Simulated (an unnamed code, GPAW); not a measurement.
# Energy-loss spectra of BiAsSe2 (model structure) at finite momentum

What would EELS show for BiAsSe2 (model structure) at finite q? The structure is a model built here, which may or may not match a known phase. It was built so: 1 of the 2 Bi atoms of the cell replaced by As in the C2/m structure of BiSe. The cell is first relaxed with the unnamed code.

Method: DFT, RPBE, plane-wave PAW (GPAW data sets), scalar-relativistic, RPA, finite momentum transfer, in GPAW 26.7.0.

### 1. Starting point

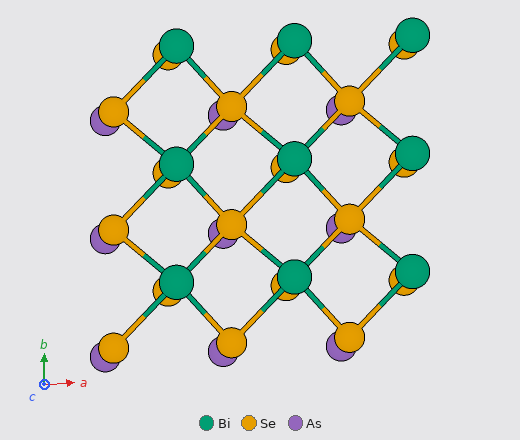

The cell as given, from above (bismuth teal, selenium orange, arsenic purple). 3×3×1 cells are drawn.

### 2. Relaxation

The structure was built or cut out here, so it is relaxed before any spectrum is computed.

This step: DFT, RPBE, plane-wave PAW, default files, scalar-relativistic, relaxation (unnamed code).

Contents of input.yaml:

```yaml
crystal:
  lattice:
    - [2.93259091, -2.7906085, 0.0]
    - [2.93259091, 2.7906085, 0.0]
    - [-0.95295173, 0.0, 10.88793465]
  atoms:
    - { symbol: Bi, position: [0.8018, 0.8018, 0.6482] }
    - { symbol: Se, position: [0.2689, 0.2689, 0.5971] }
    - { symbol: Se, position: [0.7311, 0.7311, 0.4029] }
    - { symbol: As, position: [0.1982, 0.1982, 0.3518] }
kpoints:
  mp_grid: { grid: [6, 6, 2] }
scf:
  occupations: { method: fermi_dirac, width: 0.05 }
hamiltonian:
  xc: rpbe
output:
  forces: true
  stress: true
relax:
  f_tol: 0.02
  max_steps: 50
  cell: {}
```

Run with:

```console
> dft run input.yaml --threads 1 --pin off --max-ram 4096MiB --backend cpu --events-out ev --progress --plain --runs-dir out
```

Numbers of over 12 decimals in the logs are rounded to 6 here.

The program printed:

```text
Engine: dft, x86_64-unknown-linux-gnu
Pseudopotentials: kind: paw
Pseudopotential: Bi, paw, valence charge 15, recommended cutoff 420 eV (normal), Bi.paw
Pseudopotential: Se, paw, valence charge 16, recommended cutoff 420 eV (normal), Se.paw
Pseudopotential: As, paw, valence charge 15, recommended cutoff 420 eV (normal), As.paw
Functional definition: RPBE
  parameter kappa = 0.804
[...]
cell:  # Å, volume = 123.2386 Å³
    - [3.198831, -3.103495, -0.093528]
    - [3.198831, 3.103495, -0.093528]
    - [-1.386710, 0, 6.247439]
  atoms:
    - { symbol: Bi, position: [0.875467, 0.875467, 0.766918] }
    - { symbol: Se, position: [0.278579, 0.278579, 0.706123] }
    - { symbol: Se, position: [0.745662, 0.745662, 0.276006] }
    - { symbol: As, position: [0.100292, 0.100292, 0.250953] }
[key lines of the parts left out:]
SCF converged after 7 iterations
Free energy (F): -28224.620778 eV
Fermi energy:    7.837671 eV
P = ⅓ Tr σ = 0.0011 GPa (0.011 kbar)
```

The job ended after 6.2 min (1 thread of Intel Xeon Platinum 8488C (Sapphire Rapids), shared host; peak memory 0.55 GiB).

Step by step (22 of 42):

| step | energy less that of the first step (eV) | largest force component (eV/Å) | pressure (GPa) | volume (Å³) |
| --- | --- | --- | --- | --- |
| 1 | 0.0000 | 1.8836 | 2.88 | 178.21 |
| 3 | -0.4143 | 0.3360 | 0.25 | 188.11 |
| 5 | -0.5218 | 0.1930 | -0.09 | 196.38 |
| 7 | -0.5310 | 0.0137 | -0.01 | 196.61 |
| 9 | -0.5317 | 0.0108 | -0.01 | 194.62 |
| 11 | -0.5389 | 0.1020 | 0.31 | 176.94 |
| 13 | -0.5695 | 0.2186 | 0.76 | 160.99 |
| 15 | -0.6516 | 0.2648 | -0.82 | 155.13 |
| 17 | -0.6563 | 0.7526 | 1.27 | 144.98 |
| 19 | -0.7027 | 0.1232 | -0.06 | 147.43 |
| 21 | -0.7073 | 0.0261 | -0.01 | 145.06 |
| 22 | -0.7086 | 0.0447 | -0.02 | 143.56 |
| 24 | -0.7162 | 0.1526 | 0.01 | 136.74 |
| 26 | -0.7995 | 0.3935 | 0.08 | 125.93 |
| 28 | -0.9839 | 0.4939 | 0.70 | 115.93 |
| 30 | -1.0377 | 0.3311 | 2.28 | 111.70 |
| 32 | -1.1079 | 0.2396 | 0.38 | 118.92 |
| 34 | -1.1239 | 0.0310 | 0.07 | 120.76 |
| 36 | -1.1264 | 0.0221 | 0.09 | 122.04 |
| 38 | -1.1268 | 0.0105 | 0.00 | 122.68 |
| 40 | -1.1283 | 0.0079 | 0.02 | 123.01 |
| 42* | -1.1284 | 0.0090 | 0.00 | 123.24 |

Relaxation steps marked * repeat the geometry before them on a plane-wave basis chosen anew for their cell, so energy and pressure can jump there. Other such steps can lie between the rows shown. Relaxation steps 6, 17 were tried and not accepted.

Forces are held to the 2 operations that the run works with; a distortion that breaks them can't arise in this run.

| cell as run | before | after | change |
| --- | --- | --- | --- |
| a (Å) | 4.048 | 4.458 | +10.1 % |
| b (Å) | 4.048 | 4.458 | +10.1 % |
| α (°) | 93.62 | 100.14 | +7.0 % |
| β (°) | 93.62 | 100.14 | +7.0 % |
| γ (°) | 87.16 | 88.24 | +1.2 % |

The atoms that moved most (Å, along periodic axes as changes of fractional coordinates times the final cell, across vacuum about the mean position):

| atom | dx | dy | dz | length |
| --- | --- | --- | --- | --- |
| As4 | -0.632 | 0.000 | 0.044 | 0.634 |
| Bi1 | 0.452 | 0.000 | 0.072 | 0.458 |
| Se3 | 0.174 | 0.000 | -0.366 | 0.405 |
| Se2 | 0.006 | 0.000 | 0.250 | 0.250 |

The relaxed structure:

```xyz
4
Lattice="3.1988 -3.1035 -0.0935 3.1988 3.1035 -0.0935 -1.3867 0.0000 6.2474" Properties=species:S:1:pos:R:3
Bi    4.5374    0.0000    4.6275
Se    0.8031    0.0000    4.3594
Se    4.3878    0.0000    1.5849
As    0.2936    0.0000    1.5491
```

The relaxation ends with a largest force component of 0.0090 eV/Å.

### 3. Ground state

The self-consistent density comes first; it also tells whether there is a gap, which decides the occupations and the need for a Drude term.

This step: DFT, RPBE, plane-wave PAW (GPAW data sets), scalar-relativistic, ground state (GPAW 26.7.0).

Contents of gs.py:

```python
from ase import Atoms
from ase.dft.bandgap import bandgap
from gpaw import GPAW, PW, FermiDirac

atoms = Atoms(['Bi', 'Se', 'Se', 'As'],
              cell=[[3.198831173700, -3.103495039600, -0.093527636000],
                    [3.198831173700, 3.103495039600, -0.093527636000],
                    [-1.386710459900, 0.000000000000, 6.247439496400]],
              scaled_positions=[[0.875466980500, 0.875466980500, 0.766917581200],
                                [0.278578541900, 0.278578541900, 0.706122819900],
                                [0.745662439800, 0.745662439800, 0.276006266000],
                                [0.100292037800, 0.100292037800, 0.250953332900]],
              pbc=[True, True, True])
atoms.calc = GPAW(mode=PW(450), xc='RPBE', kpts={'size': (5, 5, 4), 'gamma': True},
                  occupations=FermiDirac(0.05), maxiter=150, txt='gs.txt')
print('energy (eV)', atoms.get_potential_energy())
print('Fermi level (eV)', atoms.calc.get_fermi_level())
print('valence electrons', atoms.calc.get_number_of_electrons())
print('gap (eV)', bandgap(atoms.calc, output=None)[0])
print('direct gap (eV)', bandgap(atoms.calc, direct=True, output=None)[0])
atoms.calc.write('gs.gpw')
```

Run with:

```console
> OMP_NUM_THREADS=1 python gs.py
```

The program printed:

```text
__  _  _
 | _ |_)|_||  |
 |__||  | ||/\| - 26.7.0

Versions:
  Python: 3.12.14
  ASE:    3.29.0
  Numpy:  2.5.5
  Scipy:  1.18.1
  Libxc:  7.0.0

Input parameters:
  mode=PW(ecut=450.000000),
  kpts=MonkhorstPack(size=(5, 5, 4), gamma=True),
  maxiter=150,
  occupations=Occupations(name='fermi-dirac', width=0.05, fixmagmom=False),
  xc=XC(name='RPBE')

Diagonalizing LCAO Hamiltonian
Converting LCAO to pw mode

[...]
| band index |      eig [eV] | occ [0-2] |
|          0 |       -18.894 |     2.000 |
|        ... |               |           |
|          8 |        -4.297 |     2.000 |
|          9 |        -0.463 |     2.000 |
[...]
|         19 |         7.781 |     0.000 |
|         20 |         8.562 |     0.000 |

No gap
No difference between direct/indirect transitions

--- standard output ---
energy (eV) -14.923653
Fermi level (eV) 4.857742
valence electrons 32.0
gap (eV) 0.0
direct gap (eV) 0.0
[key lines of the parts left out:]
Converged in 11 steps
Free energy:     -14.932918
dipole moment: (1.767014, 0.000000, 1.096503)  # |e|*Ang
```

This step gave:

```
energy       : -14.92 eV
Fermi energy : 4.858 eV
electrons    : 32
```

There are states at the Fermi level within the smearing, so the occupations stay smeared.

### 4. Bands for the response

The response needs many more empty bands than the density does.

This step: DFT, RPBE, plane-wave PAW (GPAW data sets), scalar-relativistic, bands at fixed density (GPAW 26.7.0).

Contents of nscf.py:

```python
from ase.dft.bandgap import bandgap
from gpaw import GPAW, FermiDirac

calc = GPAW('gs.gpw').fixed_density(kpts={'size': (8, 8, 6), 'gamma': True}, nbands=79, convergence={'bands': 73},
                                    occupations=FermiDirac(0.05), txt='nscf.txt')
print('gap (eV)', bandgap(calc, output=None)[0])
print('direct gap (eV)', bandgap(calc, direct=True, output=None)[0])
print('top band over the Fermi level (eV)', min(calc.get_eigenvalues(kpt=k)[72] for k in range(len(calc.get_ibz_k_points()))) - calc.get_fermi_level())
calc.write('full.gpw', mode='all')
```

Run with:

```console
> OMP_NUM_THREADS=1 python nscf.py
```

The program printed:

```text
Diagonalizing LCAO Hamiltonian
Converting LCAO to pw mode
convergence criteria:
- Maximum integral of absolute [eigenst]ate change: 4e-08 eV^2 / valence electron
maximum number of iterations: 150

SCF iterations
|iter     |      energy | eigst |  dens |
|iter:   1||             | +3.68 |       |
|iter:   2||             | +2.47 |       |
|iter:   3||             | +1.47 |       |
[...]
|iter:  18||             | -7.04 |       |
|iter:  19||             | -7.38 |       |
|iter:  20||             | -7.72c|       |
SCF steps: 20
  __  _  _
 | _ |_)|_||  |
 |__||  | ||/\| - 26.7.0

Versions:
  Python: 3.12.14
  ASE:    3.29.0
  Numpy:  2.5.5
  Scipy:  1.18.1
  Libxc:  7.0.0

Input parameters:
  mode=PW(ecut=450.000000),
  convergence={'bands': 73},
  gpts=array([24, 24, 32]),
  kpts=MonkhorstPack(size=(8, 8, 6), gamma=True),
  maxiter=150,
  nbands=79,
  occupations=Occupations(name='fermi-dirac', width=0.05, fixmagmom=False),
  parallel={},
  xc=XC(name='RPBE')

--- standard output ---
gap (eV) 0.0
direct gap (eV) 0.0
top band over the Fermi level (eV) 28.255233
```

### 5. Loss at finite momentum

At finite momentum transfer the loss function −Im 1/ε shows plasmons and single-particle transitions.

This step: DFT, RPBE, plane-wave PAW (GPAW data sets), scalar-relativistic, RPA, finite momentum transfer (GPAW 26.7.0).

Contents of eels.py:

```python
import numpy as np
from gpaw.response.df import DielectricFunction

df = DielectricFunction('full.gpw', frequencies={'type': 'nonlinear', 'domega0': 0.03, 'omega2': 8},
                        ecut=50,
                        eta=0.1,
                        nbands=73,
                        txt='df.txt')
for i, q_c in enumerate([[0.1250000000, 0.1250000000, 0.0000000000], [0.2500000000, 0.2500000000, 0.0000000000], [0.5000000000, 0.5000000000, 0.0000000000]]):
    df.get_eels_spectrum(xc='RPA', q_c=np.array(q_c), filename=f'eels_{i}.csv')
```

Run with:

```console
> OMP_NUM_THREADS=1 python eels.py
```

The program printed:

```text
Using integrator: PointIntegrator
NonLinearFrequencyDescriptor(from 0.000 to 53.918 eV, 475 points)
Nonperiodic BCs:  [False False False]
Using integrator: PointIntegrator
NonLinearFrequencyDescriptor(from 0.000 to 53.918 eV, 475 points)
Nonperiodic BCs:  [False False False]
Using integrator: PointIntegrator

Calculating chi0 body with:
    Ground state adapter containing:
    Number of spins: 1
    Number of kpoints: 384
    Number of irreducible kpoints: 114
    Number of completely occupied states: 15
    Number of partially occupied states: 18

    Linear response parametrization:
    q_c: [0.125, 0.125, 0.0]
    Number of frequency points: 475
    Planewave cutoff: 50.0
    Number of bands: 73
    Number of planewaves: 101
    Broadening (eta): 0.1

Integrating chi0 body.

Symmetries of q_c:
    Direct symmetries (Uq -> q): 2
    Indirect symmetries (TUq -> q): 0
In total 2 allowed symmetries.

216 groups of equivalent kpoints. 43.75% reduction.

Integral kind: spectral function
```

Read-outs, printed or worked out from the files:

| Property | Result |
| --- | --- |
| centre of weight of the strongest loss peak in the window | 17.25 eV |

The loss function −Im 1/ε(q,E) has structure finer than the step of the table below, so its rows give means over 2 eV, whole bins alone (the curve runs from 0 to 28.2 eV). Peaks (eV: height): q = 0.25 Å⁻¹ 17.1: 2.37; q = 0.51 Å⁻¹ 17.8: 2.03; q = 1.01 Å⁻¹ 9.3: 0.454, 18.0: 1.06, 22.2: 1.24, 27.5: 0.913.

The momentum lies along (0.98, 0.00, 0.22); shown as far as the bands summed reach, 28 eV; sum at mesh points, not converged in k. Table of loss function −Im 1/ε(q,E) by energy loss; means over each step:

| energy loss (eV) | q = 0.25 Å⁻¹ | q = 0.51 Å⁻¹ | q = 1.01 Å⁻¹ |
| --- | --- | --- | --- |
| 2 | 0.0890 | 0.0621 | 0.0323 |
| 4 | 0.116 | 0.126 | 0.106 |
| 6 | 0.199 | 0.179 | 0.174 |
| 8 | 0.254 | 0.237 | 0.300 |
| 10 | 0.324 | 0.397 | 0.336 |
| 12 | 0.642 | 0.623 | 0.339 |
| 14 | 1.09 | 0.888 | 0.497 |
| 16 | 1.97 | 1.49 | 0.702 |
| 18 | 2.08 | 1.89 | 0.973 |
| 20 | 1.24 | 1.33 | 0.961 |
| 22 | 0.704 | 0.850 | 1.16 |
| 24 | 0.499 | 0.588 | 0.982 |
| 26 | 0.481 | 0.551 | 0.808 |

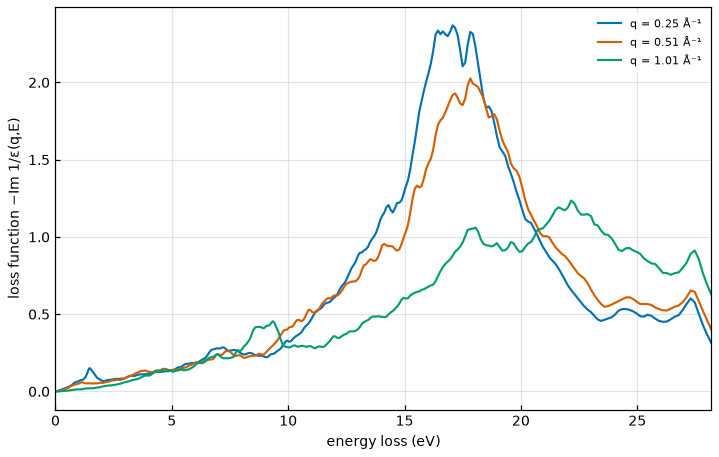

Loss function −Im 1/ε(q,E), plotted against energy loss.

### 6. Loss with ALDA

The adiabatic LDA kernel adds short-range exchange and correlation to the response; in crystals it binds no excitons.

This step: DFT, RPBE, plane-wave PAW (GPAW data sets), scalar-relativistic, linear-response TDDFT with the ALDA kernel, finite momentum transfer (GPAW 26.7.0).

Contents of eels.py:

```python
import numpy as np
from gpaw.response.df import DielectricFunction

df = DielectricFunction('full.gpw', frequencies={'type': 'nonlinear', 'domega0': 0.03, 'omega2': 8},
                        ecut=50,
                        eta=0.1,
                        nbands=73,
                        txt='df.txt')
for i, q_c in enumerate([[0.0000000000, 0.2500000000, 0.0000000000], [0.0000000000, 0.5000000000, 0.0000000000]]):
    df.get_eels_spectrum(xc='ALDA', q_c=np.array(q_c), filename=f'eels_{i}.csv')
```

Run with:

```console
> OMP_NUM_THREADS=1 python eels.py
```

The program printed:

```text
Using integrator: PointIntegrator
NonLinearFrequencyDescriptor(from 0.000 to 53.918 eV, 475 points)
Nonperiodic BCs:  [False False False]
Using integrator: PointIntegrator
NonLinearFrequencyDescriptor(from 0.000 to 53.918 eV, 475 points)
Nonperiodic BCs:  [False False False]
Using integrator: PointIntegrator

Calculating chi0 body with:
    Ground state adapter containing:
    Number of spins: 1
    Number of kpoints: 384
    Number of irreducible kpoints: 114
    Number of completely occupied states: 15
    Number of partially occupied states: 18

    Linear response parametrization:
    q_c: [0.0, 0.25, 0.0]
    Number of frequency points: 475
    Planewave cutoff: 50.0
    Number of bands: 73
    Number of planewaves: 101
    Broadening (eta): 0.1

Integrating chi0 body.

Symmetries of q_c:
    Direct symmetries (Uq -> q): 1
    Indirect symmetries (TUq -> q): 0
In total 1 allowed symmetries.

  ( 1  0  0)
  ( 0  1  0)
  ( 0  0  1)

384 groups of equivalent kpoints. 0.0% reduction.

Integral kind: spectral function
```

This step gave:

```
centre of weight of the strongest loss peak in the window : 17.94 eV
```

The momentum lies along (0.69, 0.71, 0.15); shown as far as the bands summed reach, 28 eV; sum at mesh points, not converged in k. The loss function −Im 1/ε(q,E) by energy loss; read off at these points:

| energy loss (eV) | q = 0.36 Å⁻¹ | q = 0.72 Å⁻¹ |
| --- | --- | --- |
| 0.0 | 0 | 0 |
| 1.0 | 0.0389 | 0.0297 |
| 2.0 | 0.0694 | 0.0383 |
| 3.0 | 0.0966 | 0.0797 |
| 4.0 | 0.149 | 0.140 |
| 5.0 | 0.196 | 0.202 |
| 6.0 | 0.291 | 0.251 |
| 7.0 | 0.339 | 0.332 |
| 8.0 | 0.335 | 0.336 |
| 9.0 | 0.307 | 0.322 |
| 10.0 | 0.409 | 0.336 |
| 11.0 | 0.511 | 0.392 |
| 12.0 | 0.699 | 0.490 |
| 13.0 | 0.816 | 0.547 |
| 14.0 | 0.921 | 0.658 |
| 15.0 | 1.12 | 0.830 |
| 16.0 | 1.54 | 1.05 |
| 17.0 | 1.85 | 1.32 |
| 18.0 | 2.07 | 1.55 |
| 18.4 | 2.09 | 1.62 |
| 19.0 | 1.93 | 1.71 |
| 19.6 | 1.63 | 1.73 |
| 20.0 | 1.43 | 1.65 |
| 21.0 | 1.09 | 1.36 |
| 22.0 | 0.793 | 1.11 |
| 23.0 | 0.592 | 0.837 |
| 24.0 | 0.530 | 0.685 |
| 25.0 | 0.510 | 0.640 |
| 26.0 | 0.459 | 0.553 |
| 27.0 | 0.586 | 0.635 |
| 27.3 | 0.643 | 0.682 |
| 28.0 | 0.397 | 0.440 |

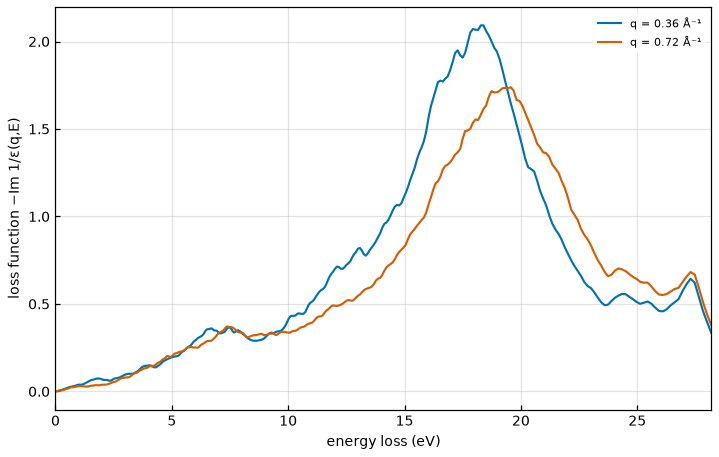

Loss function −Im 1/ε(q,E), plotted against energy loss.

The loss function −Im 1/ε(q,E) (q = 0.36 Å⁻¹) has its highest peak at 18.4 eV.

### 7. What came out

```json
{
 "centre of weight of the strongest loss peak in the window (loss at finite momentum, q = 0.25 per Å)": "17.3 eV",
 "centre of weight of the strongest loss peak in the window (loss with ALDA, q = 0.36 per Å)": "17.9 eV"
}
```

In words: At q = 0.25 Å⁻¹ the loss function has distinct maxima near 17.1 eV, 17.9 eV and 27.3 eV. Heights and fine structure depend on the k-mesh and the broadening typed. Spin-orbit coupling is left out although heavy atoms are present. The window ends at 28 eV, and stronger loss can lie above it. 

[Machine, clock and banner lines and Python warnings are left out of the logs.]

[Logs are printed without paths, hosts, clocks, repeated set-up lines and the standing remarks that a program may print on its own settings, such as how far it seeks lower states.]

[Hosts, paths, dates, database ids (printed as entryN), source tags and the programs' standing remarks are cut or masked in the printed files.]
